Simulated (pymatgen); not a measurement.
# X-ray and neutron powder patterns of EuN

EuN, cubic, space group Fm3̄m (No. 225), a = 5.014 Å. Both patterns were computed from this one structure by kinematic theory, for Cu Kα radiation (1.5418 Å) and neutrons of 1.594 Å (nuclear scattering alone). The axis Q = 4π sin θ/λ doesn’t depend on the wavelength, so lines of the same planes stand at the same place.

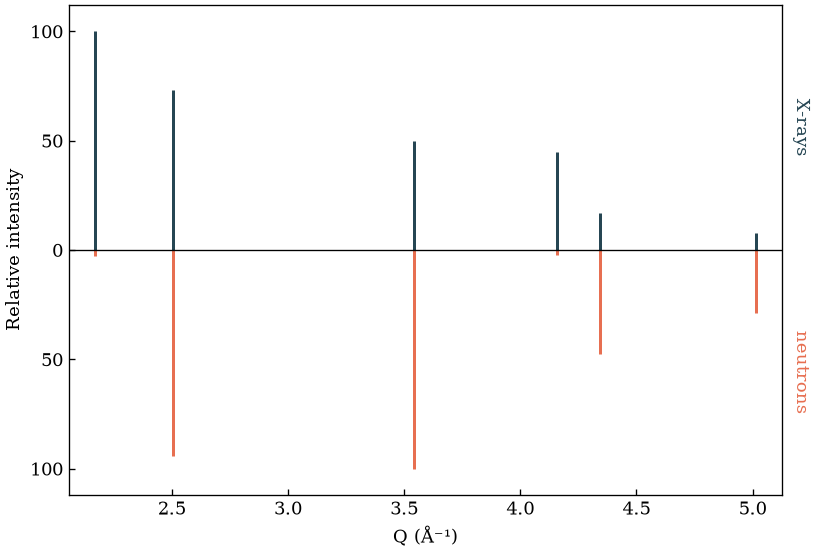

In the range that both cover, (111) (d = 2.895 Å) is the strongest line with X-rays and (220) (d = 1.773 Å) with neutrons. (220) goes from 50 % with X-rays to 100 % with neutrons. (111) goes from 100 % with X-rays to 3 % with neutrons. X-rays scatter from electrons, so Eu with 63 of them outweighs N with 7, and the atoms' scattering falls off towards high Q. Neutrons scatter from nuclei, without such a fall-off, and with scattering lengths that have nothing to do with the number of electrons: 7.2 fm for Eu and 9.4 fm for N. Both patterns are scaled to their strongest line in the range shown; lines under about 1 % are missing.

Wall times of the underlying runs (pymatgen, EuN), all on 1 thread of Arm Neoverse V2, shared host:

| run | wall time |
| --- | --- |
| X-ray powder pattern | 1.6 s |
| neutron powder pattern | 1.3 s |
